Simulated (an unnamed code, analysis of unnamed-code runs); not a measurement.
# Charge state +1 of V_H (site 1) in BeH2 (Ibam), part 2 of 2

Wanted: the geometry of V_H (site 1) at charge +1 in BeH2 (Ibam), and the states that it brings. We take a cell of 72 host atoms with 1 H taken out.

unnamed code; plane-wave PAW DFT, PBEsol; relaxation and single points of a defect supercell at fixed charge in a uniform background.

So far: The structure; Relaxation, PBEsol.

## 3. Levels and charges at this geometry

Level of this step: plane-wave PAW DFT, PBEsol; single point of a charged defect supercell on the structure relaxed with PBEsol (unnamed code).

This run also reports how far each state near the gap is spread.

Contents of qp1.point/input.yaml:

```yaml
crystal:
  checkpoint: "../qp1.relax_smeared.run"
  host: checkpoint
total_charge: 1
basis:
  ecutwfc: 420
  xc_grid: 2
hamiltonian:
  xc: pbesol
kpoints:
  mp_grid: { grid: [1, 1, 1] }
scf:
  occupations: { method: fermi_dirac, width: 0.01 }
  max_iter: 100
output:
  forces: true
  eigenvalues: true
  charged_corrections:
    epsilon: [3.63, 3.74, 3.59]
    static_epsilon: [4.37, 5.16, 5.26]
    defect_position: [0.751455, 0.40254, 0.338096]
  eigenstates: { localisation: true }
  populations: true
  band_densities: [{ bands: [v1, v1] }, { bands: [c1, c1] }]
  write_density: true
  write_potential: true
  volumetric_format: npy
  elf: true
checkpoint:
  read: "../qp1.relax_smeared.run"
  write: "../qp1.point.run"
  compress: false
  write_wavefunctions: false
  write_every: 100000
```

The run is started by

```sh
$ dft run input.yaml --threads 4 --pin off --max-ram 7536MiB --backend cpu --events-out ev --progress --plain --runs-dir out
```

Numbers of over 12 decimals in the logs are rounded to 6 here.

The log of the run:

```text
[...]
crystal.checkpoint: the structure is that of <dir>, a `relax` run, at its step 13: its result, under pbesol at a charge of 1 e; 71 atoms read, 0 with a starting moment; crystal.structure_sha256 for this input is
[...]
Crystal: 71 atoms, lattice volume = 527.207 Å³
Basis set: ecut = 420 eV, 10305 PW (Γ), exchange–correlation on 160×120×144 points (8 copies of the dense FFT grid, shifted against one another)
Bands: 118, of which v1, the nominal top of the filled ones, is band 47 counted from 1 (46 counted from 0)
Symmetry: 1 space group operations
[...]
k-points: 1
[...]
SCF iter   1: F=—  HF=-2906.200586 eV  |F-HF|=—  |Δ(HF+E_count)|=         —  Δρ=7.15e-7  dr2=4.34e-9  ethr=1.46e-11  ⟨swp⟩=4.0  Hψ=254  notcnv=0
[...]
SCF iter   2: F=-2906.200586 eV  HF=-2906.200586 eV  |F-HF|=3.75e-9  |Δ(HF+E_count)|=   4.53e-9  Δρ=4.47e-7  dr2=1.81e-9  ethr=4.62e-12  ⟨swp⟩=6.0  Hψ=338  notcnv=0
SCF 1 converged in 2 iterations: F = -2906.200586 eV  dr2 = 1.81e-9
[...]
SCF converged after 2 iterations
Free energy (F): -2906.200586 eV
[...]
Internal energy: -2906.200586 eV  (E = F + TS)
E sigma→0 (E₀):  -2906.200586 eV
Fermi energy:    1.339318 eV
[...]
--- Forces (eV/Å), atoms counted from 1 ---
  atom   1  Be     0.00298397    -0.00027561     0.00244596
  atom   2  Be     0.00039634     0.00066073    -0.00013122
  [... 1 atom left out ...]
  atom   4  Be    -0.00569682    -0.00112064    -0.00326585
  [... 7 atoms left out ...]
  atom  12  Be    -0.00318825    -0.00300455    -0.00122257
  [... 19 atoms left out ...]
  atom  32  H      0.00155392    -0.00004621     0.00045166
  [... 6 atoms left out ...]
  atom  39  H      0.00171428    -0.00238343     0.00210849
  [... 6 atoms left out ...]
  atom  46  H      0.00140409    -0.00091607     0.00129308
  [... 1 atom left out ...]
  atom  48  H     -0.00187207     0.00251834     0.00687852
  [... 3 atoms left out ...]
  atom  52  H     -0.00524883    -0.00100960    -0.00043445
  [... 5 atoms left out ...]
  atom  58  H     -0.00045709    -0.00163192    -0.00147003
  [... 9 atoms left out ...]
  atom  68  H      0.00163571     0.00134470    -0.00108950
  [... 1 atom left out ...]
  atom  70  H     -0.00001945     0.00231524     0.00259219
  [... 1 atom left out ...]
  max |Σ_I F_I| component: 7.66e-6 eV/Å
[...]
F Makov-Payne    = n/a  (the rows are of the electrons' constant alone; dft place-levels tells what screens the charge)
[...]
--- Band table (eV) ---
[...]
--- Löwdin populations: 71 sites ---
  site symbol       q [e]
     0     Be      0.5757
     1     Be      0.5826
  [... 1 atom left out ...]
     3     Be      0.5748
  [... 7 atoms left out ...]
    11     Be      0.5654
  [... 19 atoms left out ...]
    31      H      1.5397
  [... 6 atoms left out ...]
    38      H      1.5514
  [... 6 atoms left out ...]
    45      H      1.5748
  [... 1 atom left out ...]
    47      H      1.5525
  [... 3 atoms left out ...]
    51      H      1.5963
  [... 5 atoms left out ...]
    57      H      1.5770
  [... 9 atoms left out ...]
    67      H      1.5823
  [... 1 atom left out ...]
    69      H      1.5723
  [... 1 atom left out ...]
  spilling = 0.063718 (of n_electrons = 94.000000)
--- Band densities, each state counted as filled ---
  window                                       electrons  max residual (eV)  cut levels
  bands: [v1, v1]                               2.000000             2.7e-9           0
  bands: [c1, c1]                               2.000000             5.3e-5           0
```

Wall time 1.7 s (4 threads of Intel Xeon Platinum 8375C at 2.90GHz (Ice Lake), shared host); peak memory 0.63 GiB.

From eigenstates.tsv, first k-point; energies on the run's zero. The participation number counts the atoms that a state is spread over, of 71; bands count from 0.

```tsv
spin	band	energy (eV)	occupation	participation	largest share on	share
both	41	-1.562	2.00	30.2	H53	0.08
both	42	-1.502	2.00	20.6	H34	0.11
both	43	-1.478	2.00	27.1	H56	0.10
both	44	-1.410	2.00	39.9	H42	0.06
both	45	-1.296	2.00	30.8	H43	0.08
both	46	-1.087	2.00	53.1	H70	0.05
both	47	3.765	0.00	25.5	Be12	0.12
both	48	3.831	0.00	45.7	H49	0.05
both	49	4.196	0.00	44.4	Be9	0.06
both	50	4.601	0.00	47.1	H52	0.04
both	51	4.718	0.00	40.1	Be1	0.06
```

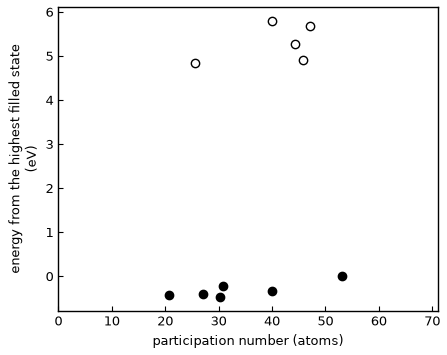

States next to the filling edge at the first k-point: energy against spread. Filled marks are occupied, open marks empty.

Under PBEsol at the zone centre alone, the highest filled state is spread over 53 of 71 atoms, and the lowest empty one, 4.85 eV above it, is spread over 26 of 71 atoms.

Löwdin populations of the atoms near the centre, and their excess over far atoms of the same element, which can also hold differences between inequivalent host sites (the log counts sites from 0):

```tsv
atom	distance from the centre (Å)	electrons	excess
H32	2.20	1.540	-0.041
H48	2.24	1.552	-0.028
Be4	2.26	0.575	0.002
Be12	2.34	0.565	-0.007
H52	2.35	1.596	0.016
H68	2.38	1.582	0.002
H46	2.41	1.575	-0.006
H39	2.46	1.551	-0.029
```

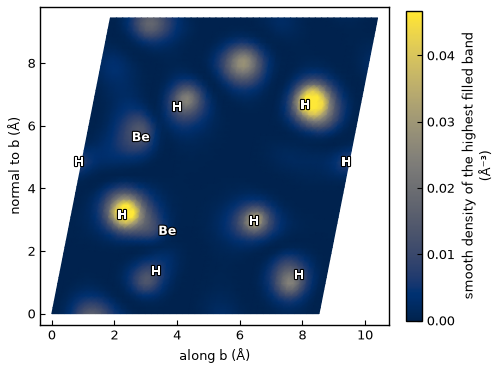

Smooth density of the highest filled band in the bc plane at fractional x = 0.751, through the centre, with atoms of Be and H within 0.45 Å of it.

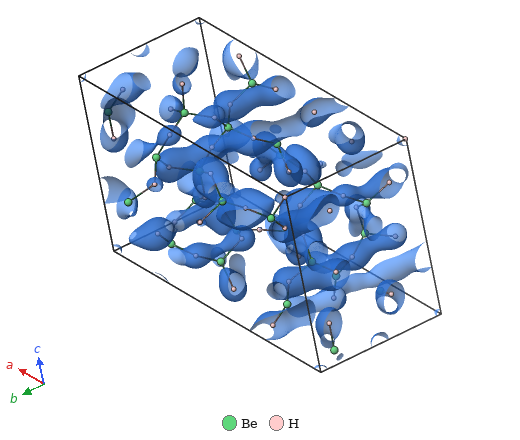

Surface of smooth density of the highest filled band = 0.0062 Å⁻³, which holds about 70 % of the integral of its size. Bonds to atoms that aren't drawn are left out.

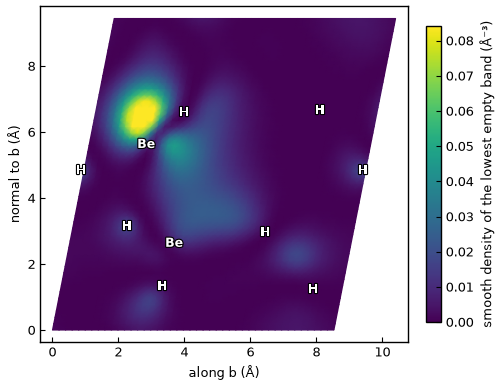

Smooth density of the lowest empty band in the bc plane at fractional x = 0.751, through the centre, with atoms of Be and H within 0.45 Å of it.

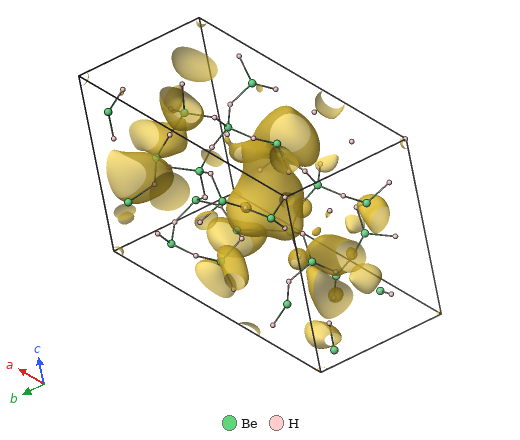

Surface of smooth density of the lowest empty band = 0.0071 Å⁻³, which holds about 70 % of the integral of its size. Bonds to atoms that aren't drawn are left out.

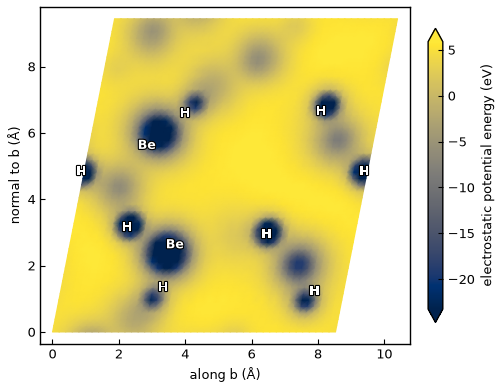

Electrostatic potential energy in the bc plane at fractional x = 0.751, through the centre, with atoms of Be and H within 0.45 Å of it. With pseudopotentials it is smooth inside the atoms' cores, unlike the true potential.

From the caveats of place-levels on the PBEsol run of this state at the zone centre alone, each cut to its opening words:

- charge +1: it parts from the run at its places by a charge that spreads by about 2 Å along one vector (1.1 Å or more is wide), by its potential at epsilon [3.63, 3.74, [...]
- charge +1: its only k-point is the zone centre, where a defect's energies can be off by tenths of an eV or more
- charge +1: its alignment with the host at atomic sites is doubtful: the mean over the far sites moves by +0.3463 eV from their farther parts to their nearer, more than [...]
- charge +1: its alignment with the host at atomic sites is doubtful: the bonds of the host's hydrogens, which are not read, differ in the charged cell from the host's by [...]
- charge +1: the far atoms show a dipole or second moment of the defect's charge, for which the correction takes or leaves out 0.276 eV: further moments aren't read, and [...]
- charge +1: its displacements don't fall off away from the defect: farther atoms stand 0.065 Å off the host's places

## 4. Summary of results

```
charge                                                                 : +1
total moment                                                           : none, the run has no spin polarisation
energy gained in the first finished relaxation of this state as set up : 2.15 eV, from the randomly displaced start
largest displacement from the ideal sites                              : 0.92 Å
atoms nearest to the centre                                            : H 2.20, H 2.24, Be 2.26, Be 2.34, H 2.35, H 2.38, H 2.41 Å
highest filled state at the first k-point                              : spread over 53 of 71 atoms
lowest empty state at the first k-point                                : 4.85 eV above it, spread over 26 of 71 atoms
```

What this shows: At charge +1 the cell relaxes by 2.15 eV from its start (a figure that depends in part on that start) in its first finished relaxation; after the last one (PBEsol) atoms stand up to 0.92 Å from the ideal sites; at the first k-point the highest filled state is spread over 53 of 71 atoms and the lowest empty one lies 4.85 eV above it. place-levels (PBEsol) holds charge +1 at 0 μB, and puts (+1/0) at 3.35 eV above the valence top, with a gap of 4.98 eV. The energy fell by 2.154 eV from the randomly displaced start; against the sites as typed, Be12 ends farthest off, by 0.92 Å, once the mean shift is taken out. Against a neutral run at the same places, place-levels reads the difference in charge as wide (1.96 Å where it is widest against the cell, wide from 1.13 Å); the carrier so read can be that of either run. Keep in mind: sampling at the zone centre alone can move energies of charged and open-shell states by tenths of an eV or more in cells of this size; the images are only 8.0 Å apart; PBEsol makes the gap too small and tends to spread out bound carriers.

[Logs are printed without paths, hosts, clocks, repeated set-up lines and the standing remarks that a program may print on its own settings, such as how far it seeks lower states.]

[Hosts, paths, dates, database ids (printed as entryN), source tags and the programs' standing remarks are cut or masked in the printed files.]

[A defect's name tells the site on which it was built; relaxed atoms can leave that site.]

[For some hosts the program warned that the k-mesh of the response run may be too coarse for force constants and the static dielectric constant; such warnings are not shown here.]
